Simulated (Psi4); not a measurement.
# PN (SMILES N#P): revPBE/aug-cc-pVTZ

What is the vertical ionisation energy of PN at revPBE/aug-cc-pVTZ? 

Program for the calculation: Psi4 1.11.

**Measured values to compare with.**

From NIST CCCBDB, for the gas: dipole moment 2.75 D.

The results are compared with them further down.

## Step 1: The molecule

PN: 2 atoms, total charge 0, spin state singlet. SMILES: `N#P`. The bond length is the measured one.

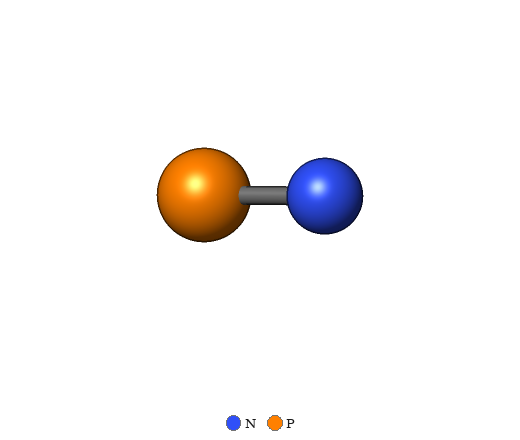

Viewed from a chosen angle; nitrogen blue, phosphorus orange.

## Step 2: A single-point energy at revPBE/aug-cc-pVTZ

job.dat reads:

```
memory 1.6 GB

molecule mol {
  0 1
  N      0.000000     0.000000     0.000000
  P      0.000000     0.000000     1.490866
  units angstrom
  symmetry c1
  no_reorient
  no_com
}

set puream true
set e_convergence 1e-09
set d_convergence 1e-08
set scf_type pk
set dft_radial_points 99
set dft_spherical_points 590

energy("revpbe/aug-cc-pVTZ")
print_variables()
```

The run is started by

```
$ psi4 -n 1 job.dat job.out
```

job.out:

```text
[...]
  Running in c1 symmetry.
[...]
  Nuclear repulsion =   37.269350243650337
[...]
  Multiplicity = 1
[...]
  Nalpha       = 11
  Nbeta        = 11
[...]
    Number of basis functions: 96
[...]
   @RKS iter   1:  -395.47624625838046    1.41022e-01   1.12229e-02 ADIIS/DIIS
[...]
   @RKS iter  12:  -396.02522148323266   -9.09495e-13   1.31251e-09 DIIS
[...]
    Orbital Energies [Eh]
    ---------------------
    Doubly Occupied:
       1A    -76.388665     2A    -14.035562     3A     -6.360618
       4A     -4.573260     5A     -4.573260     6A     -4.567249
       7A     -0.780966     8A     -0.450306     9A     -0.305521
      10A     -0.305521    11A     -0.284401
[...]
  @RKS Final Energy:  -396.02522148323266
   => Energetics <=
    Nuclear Repulsion Energy =             37.2693502436503366
    One-Electron Energy =                -619.9298679467672173
    Two-Electron Energy =                 216.5856463377398029
    DFT Exchange-Correlation Energy =     -29.9503501178556242
    Empirical Dispersion Energy =           0.0000000000000000
    VV10 Nonlocal Energy =                  0.0000000000000000
    Total Energy =                       -396.0252214832326558
[...]
 Multipole Moments:
 ------------------------------------------------------------------------------------
     Multipole            Electronic (a.u.)      Nuclear  (a.u.)        Total (a.u.)
 ------------------------------------------------------------------------------------
 L = 1.  Multiply by 2.5417464519 to convert [e a0] to [Debye]
 Dipole X            :          0.0000000            0.0000000            0.0000000
 Dipole Y            :          0.0000000            0.0000000            0.0000000
 Dipole Z            :        -41.2258228           42.2599264            1.0341036
 Magnitude           :                                                    1.0341036
[...]
```

Run time: 8.4 s. Hardware: 1 thread of Intel Xeon Platinum 8488C (Sapphire Rapids), shared host; peak memory 0.87 GiB.

## Step 3: The doublet cation, same level

run.py reads:

```python
import psi4

psi4.set_memory(1600000000)
psi4.set_num_threads(1)
psi4.core.set_output_file('np.out', False)

geom = psi4.geometry("""
1 2
N      0.00000000     0.00000000     0.00000000
P      0.00000000     0.00000000     2.81732843
units bohr
symmetry c1
""")

options = {'basis': 'aug-cc-pVTZ', 'reference': 'uks', 'puream': True, 'e_convergence': 1e-09, 'd_convergence': 1e-08, 'scf_type': 'pk', 'dft_radial_points': 99, 'dft_spherical_points': 590, 'maxiter': 100}
psi4.set_options(options)

result, w = psi4.energy("revpbe", return_wfn=True)
psi4.oeprop(w, "LOWDIN_CHARGES", "MAYER_INDICES", "QUADRUPOLE")
print(f'revpbe energy: {result:.10f} Eh')
```

The run is started by

```
$ python run.py
```

np.out:

```text
[...]
  Running in c1 symmetry.
[...]
  Nuclear repulsion =   37.269350240433290
[...]
  Multiplicity = 2
[...]
  Nalpha       = 11
  Nbeta        = 10
[...]
    Number of basis functions: 96
[...]
   @UKS iter   1:  -395.12825633443759    4.89012e-01   9.93734e-03 ADIIS/DIIS
[...]
   @UKS iter  13:  -395.59482187028186   -6.70752e-12   2.57661e-09 DIIS
[...]
   @S^2 Observed:                7.672979360E-01
[...]
    Orbital Energies [Eh]
    ---------------------
    Alpha Occupied:
       1A    -76.763619     2A    -14.412381     3A     -6.724763
       4A     -4.937875     5A     -4.935921     6A     -4.935921
       7A     -1.131579     8A     -0.792790     9A     -0.658273
      10A     -0.626867    11A     -0.626867
    Alpha Virtual:
      12A     -0.428214    13A     -0.428214    14A     -0.257773
      15A     -0.169462    16A     -0.124324    17A     -0.124324
      18A     -0.120265    19A     -0.120265    20A     -0.108818
      21A     -0.067962    22A     -0.067962    23A     -0.057975
      24A     -0.017352    25A     -0.017352    26A      0.016523
[...]
  @UKS Final Energy:  -395.59482187028186
   => Energetics <=
    Nuclear Repulsion Energy =             37.2693502404332904
    One-Electron Energy =                -612.2292486095807362
    Two-Electron Energy =                 209.0003285961419977
    DFT Exchange-Correlation Energy =     -29.6352520972763820
    Empirical Dispersion Energy =           0.0000000000000000
    VV10 Nonlocal Energy =                  0.0000000000000000
    Total Energy =                       -395.5948218702818622
[...]
 Multipole Moments:
 ------------------------------------------------------------------------------------
     Multipole            Electronic (a.u.)      Nuclear  (a.u.)        Total (a.u.)
 ------------------------------------------------------------------------------------
 L = 1.  Multiply by 2.5417464519 to convert [e a0] to [Debye]
 Dipole X            :         -0.0000000            0.0000000           -0.0000000
 Dipole Y            :          0.0000000            0.0000000            0.0000000
 Dipole Z            :          1.1812813           -0.4240837            0.7571976
 Magnitude           :                                                    0.7571976
 L = 2.  Multiply by 1.3450342976 to convert [e a0^2] to [Debye ang]
 Quadrupole XX       :        -10.6214165            0.0000000          -10.6214165
 Quadrupole XY       :         -0.0000000            0.0000000           -0.0000000
[...]
```

Standard output:

```text
revpbe energy: -395.5948218703 Eh
```

Wall time 11 s (1 thread of Intel Xeon Platinum 8488C (Sapphire Rapids), shared host); peak memory 0.88 GiB.

## Step 4: What came out

Level: revPBE/aug-cc-pVTZ.

```
                                          quantity          value
                          singlet PN: total energy  -396.02522 Eh
                         singlet PN: dipole moment         2.63 D
                           singlet PN: HOMO energy       -7.74 eV
                           singlet PN: LUMO energy       -3.33 eV
                         singlet PN: HOMO–LUMO gap        4.41 eV
                      doublet cation: total energy  -395.59482 Eh
doublet cation: HOMO energy (highest over α and β)      -16.66 eV
 doublet cation: LUMO energy (lowest over α and β)      -15.62 eV
                              doublet cation: ⟨S²⟩          0.767
vertical ionisation energy (to the doublet cation)      11.712 eV
```

What this shows: The vertical ionisation energy comes to 11.71 eV (270 kcal/mol). −ε(HOMO) before ionisation, 7.74 eV, is 3.97 eV below this ionisation energy. At revPBE/aug-cc-pVTZ: Experiment gives 2.75 D for the dipole moment (NIST CCCBDB), so the computed value is 0.12 D (4 %) too low.
